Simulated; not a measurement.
**Geometry relaxation, with input and output: BN (part 1 of 2)**

The run: geometry relaxation of BN (P6₃/mmc, 4 atoms in the cell). Method and program: DFT, PBE, dispersion d3bj, paw_fr, spin-orbit coupling.

The structure derives from an entry of the Crystallography Open Database.

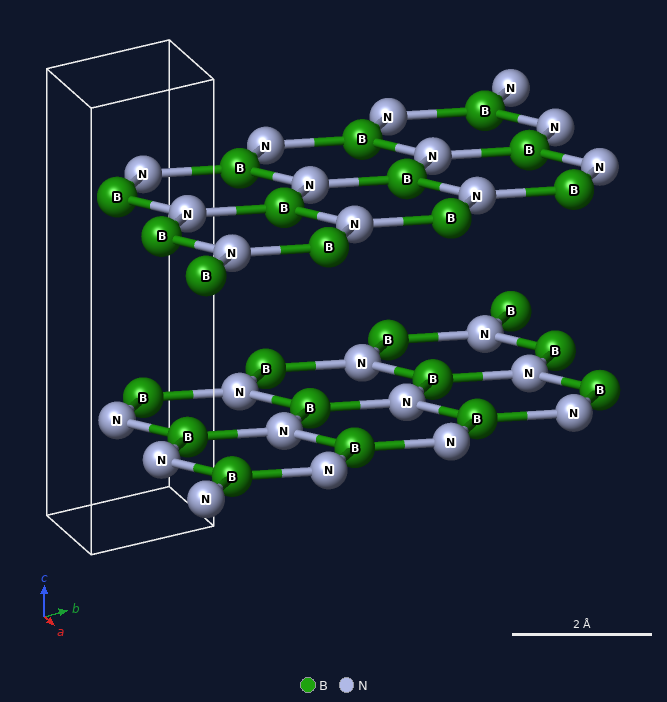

**Figure 1.** The structure as given in the input (ball-and-stick view of the cell of the calculation, repeated 3 × 4 × 1, seen slightly off an axis). Near neighbours in the crystal (not all of them lie inside the picture): B has 3 N at 1.44 Å; N has 3 B at 1.44 Å.

Input file:
```yaml
crystal:
  lattice:
    - [2.49824, 0.0, 0.0]
    - [-1.24912, 2.1635393048, 0.0]
    - [0.0, 0.0, 6.6357]
  atoms:
    - { symbol: B, position: [0.3333333333, 0.6666666667, 0.25] }
    - { symbol: B, position: [0.6666666667, 0.3333333333, 0.75] }
    - { symbol: "N", position: [0.3333333333, 0.6666666667, 0.75] }
    - { symbol: "N", position: [0.6666666667, 0.3333333333, 0.25] }
basis:
  ecutwfc: 420
kpoints:
  mp_grid: { grid: [12, 12, 4] }
hamiltonian:
  xc: pbe
  dispersion: d3bj
  pseudopotentials: { kind: paw_fr }
scf:
  occupations: { method: gaussian, width: 0.02 }
output:
  forces: true
  eigenvalues: true
  stress: true
relax:
  adjacent_minimum: "off"
  f_tol: 0.001
  max_steps: 70
  cell: { stress_tol: 0.1 }
  max_displacement: 0.5
magnetization:
  noncollinear: true
  spin_orbit: true
```

Machine: 2 threads of Arm Neoverse V1, 24 GiB of memory available, shared host.

Command:
```bash
dft run input.yaml --threads 2 --pin off --max-ram 5120MiB --backend cpu --events-out ev --progress --plain --runs-dir out
```

Log:
```
Engine: dft, aarch64-unknown-linux-gnu
Pseudopotentials: kind: paw_fr
Pseudopotential: B, paw_fr, valence charge 3, recommended cutoff 420 eV (normal), B.paw#standard-fr
Pseudopotential: N, paw_fr, valence charge 5, recommended cutoff 420 eV (normal), N.paw#standard-fr
Functional definition: PBE
  parameter kappa = 0.804
  parameter beta = 0.06672455060314922
  exchange = pbe_x(kappa = kappa, mu = beta*pi^2/3)
  correlation = pbe_c(beta = beta)
non-collinear run that drives no moment, with spin-orbit: no starting moment large enough to seed its density (crystal.atoms[].spin), no starting occupations that ask for one, no magnetisation constraint and no magnetic field, so the semilocal B_xc is pinned to zero
Crystal: 4 atoms, lattice volume = 35.866 Å³
Basis set: ecut = 420 eV, 689 PW (Γ), exchange–correlation on 36×36×90 points (8 copies of the dense FFT grid, shifted against one another)
Bands: 24, of which v1, the nominal top of the filled ones, is band 16 counted from 1 (15 counted from 0)
Symmetry: 24 space group operations + 24 with time reversal
Magnetic group: BNS 194.264 (UNI 1494), of the structure as read, at distance tolerance 3.3e-5 Å
k-points: 57 of 576
Projection manifold: j_resolved (fully-relativistic pseudo-atomic orbitals)
Non-local potential: B, projectors of the file, l = 0: 2, l = 1: 4, l = 2: 2
Non-local potential: N, projectors of the file, l = 0: 2, l = 1: 4, l = 2: 2
PAW form: soft (Blöchl's): semilocal exchange-correlation on the pseudo side does not see the compensation charge
PAW one-centre angular grid: B, 110 points (default); XC on 64 Gauss nodes
PAW one-centre angular grid: N, 110 points (default); XC on 64 Gauss nodes
Initial density: superposition of atomic densities (chi_scale 0.1, normalization cell, long waves kept (reshape's long-wave potential 0.01 eV rms))
Initial wavefunctions: pseudopotential atomic-orbital guess
Functional: x = pbe(κ = 0.804, μ = 0.2195149727645171), c = pbe(β = 0.06672455060314922)
SCF iter   1: F=—  HF=-1088.103232 eV  |F-HF|=—  |Δ(HF+E_count)|=         —  Δρ=1.47e-1  dr2=7.67e0  dr2_m=0.00e0 (ungated)  ethr=3.10e-3  |M|=0.00e0 ∫|m|=0.00e0 μB  |m|>n=0.0e0 m-floor=0.0e0 τ_xc=0.0e0  β_m=0.30  ⟨swp⟩=7.4  Hψ=4266  notcnv=0
preconditioner: auto → none  [insulator: Δε(μ)=5.808 eV  Ē_g=17.093 eV  σ=0.020 eV  W_gap=1.00  n_scr=4 (ndim 8)  ℏωp=24.8 eV  f_vac=0.000  D(μ)=0.00/eV (n_scr^D=0)  ε∞_Penn≈3.1]
SCF iter   2: F=—  HF=-1085.837143 eV  |F-HF|=—  |Δ(HF+E_count)|=    2.27e0  Δρ=6.90e-2  dr2=1.34e0  dr2_m=0.00e0 (ungated)  ethr=3.10e-3  |M|=0.00e0 ∫|m|=0.00e0 μB  |m|>n=0.0e0 m-floor=0.0e0 τ_xc=0.0e0  β_m=0.39  ⟨swp⟩=2.9  Hψ=1592  notcnv=0  defer=212
SCF iter   3: F=—  HF=-1085.398384 eV  |F-HF|=—  |Δ(HF+E_count)|=   4.39e-1  Δρ=2.87e-2  dr2=1.48e-1  dr2_m=0.00e0 (ungated)  ethr=3.10e-3  |M|=0.00e0 ∫|m|=0.00e0 μB  |m|>n=0.0e0 m-floor=0.0e0 τ_xc=0.0e0  β_m=0.51  ⟨swp⟩=2.5  Hψ=1266  notcnv=0  defer=212
SCF iter   4: F=—  HF=-1085.370905 eV  |F-HF|=—  |Δ(HF+E_count)|=   2.75e-2  Δρ=4.86e-3  dr2=3.33e-3  dr2_m=0.00e0 (ungated)  ethr=9.22e-4  |M|=0.00e0 ∫|m|=0.00e0 μB  |m|>n=0.0e0 m-floor=0.0e0 τ_xc=0.0e0  β_m=0.71  ⟨swp⟩=3.2  Hψ=1416  notcnv=0  defer=210
SCF iter   5: F=—  HF=-1085.371711 eV  |F-HF|=—  |Δ(HF+E_count)|=   8.05e-4  Δρ=4.81e-4  dr2=5.16e-5  dr2_m=0.00e0 (ungated)  ethr=2.08e-5  |M|=0.00e0 ∫|m|=0.00e0 μB  |m|>n=0.0e0 m-floor=0.0e0 τ_xc=0.0e0  β_m=0.75  ⟨swp⟩=2.9  Hψ=1159  notcnv=0  defer=210
SCF iter   6: F=—  HF=-1085.371694 eV  |F-HF|=—  |Δ(HF+E_count)|=   1.65e-5  Δρ=4.15e-5  dr2=1.55e-7  dr2_m=0.00e0 (ungated)  ethr=3.23e-7  |M|=0.00e0 ∫|m|=0.00e0 μB  |m|>n=0.0e0 m-floor=0.0e0 τ_xc=0.0e0  β_m=0.87  ⟨swp⟩=2.0  Hψ=1007  notcnv=0  defer=210
SCF iter   7: F=-1085.371695 eV  HF=-1085.371695 eV  |F-HF|=4.67e-9  |Δ(HF+E_count)|=   2.20e-7  Δρ=6.51e-6  dr2=7.82e-9  dr2_m=0.00e0 (ungated)  ethr=6.25e-10  |M|=0.00e0 ∫|m|=0.00e0 μB  |m|>n=0.0e0 m-floor=0.0e0 τ_xc=0.0e0  ⟨swp⟩=11.7  Hψ=4212  notcnv=0
SCF 1 converged in 7 iterations: F = -1085.371695 eV  dr2 = 7.82e-9
  greatest PAW one-centre occupation: 0.798 electrons in one spin orbital (limit 2), on the N atom at site 3 (counted from 0), in its partial waves of l = 0
relax step   1: F+E_penalty+E_count = -1085.37169459 eV  Δ(F+E_penalty+E_count) = +0.000e0 eV  max|allowed force component| = 1.185e-15 eV/Å  Δτ_max = 0.0000 Å  P = +2.352 GPa  Ω = 35.866 Å³  (7 SCF iters, dr2 threshold 1.00e-7 eV, accepted)
Crystal: 4 atoms, lattice volume = 35.933 Å³
Basis set: ecut = 420 eV, 713 PW (Γ), exchange–correlation on 36×36×90 points (8 copies of the dense FFT grid, shifted against one another)
Projection manifold: j_resolved (fully-relativistic pseudo-atomic orbitals)
Initial density: handed on by an earlier stage of this run
Initial wavefunctions: those handed on with the density
iter 1 solved again at ethr=2.29e-6 eV; its pass at ethr=3.10e-3 eV (dr2=3.66e-4 eV) is discarded
SCF iter   1: F=—  HF=-1085.373963 eV  |F-HF|=—  |Δ(HF+E_count)|=         —  Δρ=1.20e-3  dr2=4.42e-4  dr2_m=0.00e0 (ungated)  ethr=2.29e-6  |M|=0.00e0 ∫|m|=0.00e0 μB  |m|>n=0.0e0 m-floor=0.0e0 τ_xc=0.0e0  β_m=0.30  ⟨swp⟩=2.2  Hψ=3597  notcnv=0
preconditioner: auto → none  [insulator: Δε(μ)=4.272 eV  Ē_g=15.841 eV  σ=0.020 eV  W_gap=1.00  n_scr=4 (ndim 8)  ℏωp=24.8 eV  f_vac=0.019  D(μ)=0.00/eV (n_scr^D=0)  ε∞_Penn≈3.4]
SCF iter   2: F=—  HF=-1085.373833 eV  |F-HF|=—  |Δ(HF+E_count)|=   1.30e-4  Δρ=5.96e-4  dr2=9.13e-5  dr2_m=0.00e0 (ungated)  ethr=2.29e-6  |M|=0.00e0 ∫|m|=0.00e0 μB  |m|>n=0.0e0 m-floor=0.0e0 τ_xc=0.0e0  β_m=0.41  ⟨swp⟩=2.4  Hψ=1122  notcnv=0
SCF iter   3: F=—  HF=-1085.373802 eV  |F-HF|=—  |Δ(HF+E_count)|=   3.18e-5  Δρ=1.88e-4  dr2=5.92e-6  dr2_m=0.00e0 (ungated)  ethr=5.70e-7  |M|=0.00e0 ∫|m|=0.00e0 μB  |m|>n=0.0e0 m-floor=0.0e0 τ_xc=0.0e0  β_m=0.50  ⟨swp⟩=2.6  Hψ=1163  notcnv=0
SCF iter   4: F=-1085.373801 eV  HF=-1085.373801 eV  |F-HF|=1.13e-7  |Δ(HF+E_count)|=   6.08e-7  Δρ=3.43e-5  dr2=1.64e-7  dr2_m=0.00e0 (ungated)  ethr=2.50e-9  |M|=0.00e0 ∫|m|=0.00e0 μB  |m|>n=0.0e0 m-floor=0.0e0 τ_xc=0.0e0  ⟨swp⟩=4.0  Hψ=3380  notcnv=0
SCF 2 converged in 4 iterations: F = -1085.373801 eV  dr2 = 1.64e-7
  greatest PAW one-centre occupation: 0.797 electrons in one spin orbital (limit 2), on the N atom at site 3 (counted from 0), in its partial waves of l = 0
relax step   2: F+E_penalty+E_count = -1085.37380119 eV  Δ(F+E_penalty+E_count) = -2.107e-3 eV  max|allowed force component| = 5.933e-16 eV/Å  Δτ_max = 0.0000 Å  P = +0.849 GPa  Ω = 35.933 Å³  energy of the carried Pulay correction = -1.830e-4 eV  (4 SCF iters, dr2 threshold 4.00e-7 eV, accepted)
Crystal: 4 atoms, lattice volume = 35.993 Å³
Projection manifold: j_resolved (fully-relativistic pseudo-atomic orbitals)
iter 1 solved again at ethr=9.49e-7 eV; its pass at ethr=3.10e-3 eV (dr2=1.52e-4 eV) is discarded
SCF iter   1: F=—  HF=-1085.374011 eV  |F-HF|=—  |Δ(HF+E_count)|=         —  Δρ=7.21e-4  dr2=1.70e-4  dr2_m=0.00e0 (ungated)  ethr=9.49e-7  |M|=0.00e0 ∫|m|=0.00e0 μB  |m|>n=0.0e0 m-floor=0.0e0 τ_xc=0.0e0  β_m=0.30  ⟨swp⟩=2.3  Hψ=3346  notcnv=0
preconditioner: auto → none  [insulator: Δε(μ)=4.269 eV  Ē_g=15.818 eV  σ=0.020 eV  W_gap=1.00  n_scr=4 (ndim 8)  ℏωp=24.8 eV  f_vac=0.019  D(μ)=0.00/eV (n_scr^D=0)  ε∞_Penn≈3.4]
SCF iter   2: F=—  HF=-1085.373961 eV  |F-HF|=—  |Δ(HF+E_count)|=   4.96e-5  Δρ=3.52e-4  dr2=3.48e-5  dr2_m=0.00e0 (ungated)  ethr=9.49e-7  |M|=0.00e0 ∫|m|=0.00e0 μB  |m|>n=0.0e0 m-floor=0.0e0 τ_xc=0.0e0  β_m=0.41  ⟨swp⟩=2.4  Hψ=1118  notcnv=0
SCF iter   3: F=—  HF=-1085.373949 eV  |F-HF|=—  |Δ(HF+E_count)|=   1.24e-5  Δρ=1.14e-4  dr2=2.37e-6  dr2_m=0.00e0 (ungated)  ethr=2.17e-7  |M|=0.00e0 ∫|m|=0.00e0 μB  |m|>n=0.0e0 m-floor=0.0e0 τ_xc=0.0e0  β_m=0.49  ⟨swp⟩=2.6  Hψ=1163  notcnv=0
SCF iter   4: F=-1085.373949 eV  HF=-1085.373949 eV  |F-HF|=3.77e-8  |Δ(HF+E_count)|=   3.71e-7  Δρ=2.18e-5  dr2=6.05e-8  dr2_m=0.00e0 (ungated)  ethr=2.50e-9  |M|=0.00e0 ∫|m|=0.00e0 μB  |m|>n=0.0e0 m-floor=0.0e0 τ_xc=0.0e0  ⟨swp⟩=5.5  Hψ=3096  notcnv=0
SCF 3 converged in 4 iterations: F = -1085.373949 eV  dr2 = 6.05e-8
relax step   3: F+E_penalty+E_count = -1085.37394861 eV  Δ(F+E_penalty+E_count) = -1.474e-4 eV  max|allowed force component| = 8.899e-16 eV/Å  Δτ_max = 0.0000 Å  P = +0.014 GPa  Ω = 35.993 Å³  energy of the carried Pulay correction = -3.754e-4 eV  (4 SCF iters, dr2 threshold 4.00e-7 eV, accepted)
Projection manifold: j_resolved (fully-relativistic pseudo-atomic orbitals)
Initial wavefunctions: pseudopotential atomic-orbital guess (no wavefunctions were taken with the density)
iter 1 solved again at ethr=1.20e-7 eV; its pass at ethr=3.10e-3 eV (dr2=1.93e-5 eV) is discarded
SCF iter   1: F=—  HF=-1085.374305 eV  |F-HF|=—  |Δ(HF+E_count)|=         —  Δρ=5.11e-5  dr2=1.41e-7  dr2_m=0.00e0 (ungated)  ethr=1.20e-7  |M|=0.00e0 ∫|m|=0.00e0 μB  |m|>n=0.0e0 m-floor=0.0e0 τ_xc=0.0e0  β_m=0.30  ⟨swp⟩=3.2  Hψ=6180  notcnv=0
preconditioner: auto → none  [insulator: Δε(μ)=4.274 eV  Ē_g=15.824 eV  σ=0.020 eV  W_gap=1.00  n_scr=4 (ndim 8)  ℏωp=24.8 eV  f_vac=0.019  D(μ)=0.00/eV (n_scr^D=0)  ε∞_Penn≈3.4]
SCF iter   2: F=—  HF=-1085.374308 eV  |F-HF|=—  |Δ(HF+E_count)|=   3.38e-6  Δρ=3.54e-5  dr2=6.67e-8  dr2_m=0.00e0 (ungated)  ethr=8.82e-10  |M|=0.00e0 ∫|m|=0.00e0 μB  |m|>n=0.0e0 m-floor=0.0e0 τ_xc=0.0e0  β_m=0.62  ⟨swp⟩=1.6  Hψ=825  notcnv=0
SCF iter   3: F=—  HF=-1085.374311 eV  |F-HF|=—  |Δ(HF+E_count)|=   2.67e-6  Δρ=4.85e-6  dr2=5.10e-9  dr2_m=0.00e0 (ungated)  ethr=4.17e-10  |M|=0.00e0 ∫|m|=0.00e0 μB  |m|>n=0.0e0 m-floor=0.0e0 τ_xc=0.0e0  β_m=0.52  ⟨swp⟩=2.8  Hψ=1234  notcnv=0
SCF iter   4: F=-1085.374311 eV  HF=-1085.374311 eV  |F-HF|=7.41e-11  |Δ(HF+E_count)|=   9.95e-9  Δρ=7.57e-7  dr2=1.05e-10  dr2_m=0.00e0 (ungated)  ethr=1.00e-12  |M|=0.00e0 ∫|m|=0.00e0 μB  |m|>n=0.0e0 m-floor=0.0e0 τ_xc=0.0e0  ⟨swp⟩=3.2  Hψ=2818  notcnv=0
SCF 4 converged in 4 iterations: F = -1085.374311 eV  dr2 = 1.05e-10
relax step   4: F+E_penalty+E_count = -1085.37431081 eV  Δ(F+E_penalty+E_count) = -3.622e-4 eV  max|allowed force component| = 1.175e-15 eV/Å  Δτ_max = 0.0000 Å  P = +0.034 GPa  Ω = 35.993 Å³  stress off target by 5.81e-2 GPa  SCF on the basis re-selected at this cell (its energy is not comparable with the rows above)  (4 SCF iters)
```

Timing: the run behind this (4 atoms in its input) took 19 s on 2 threads of Arm Neoverse V1. The machine was shared with other jobs. The program was a development build.
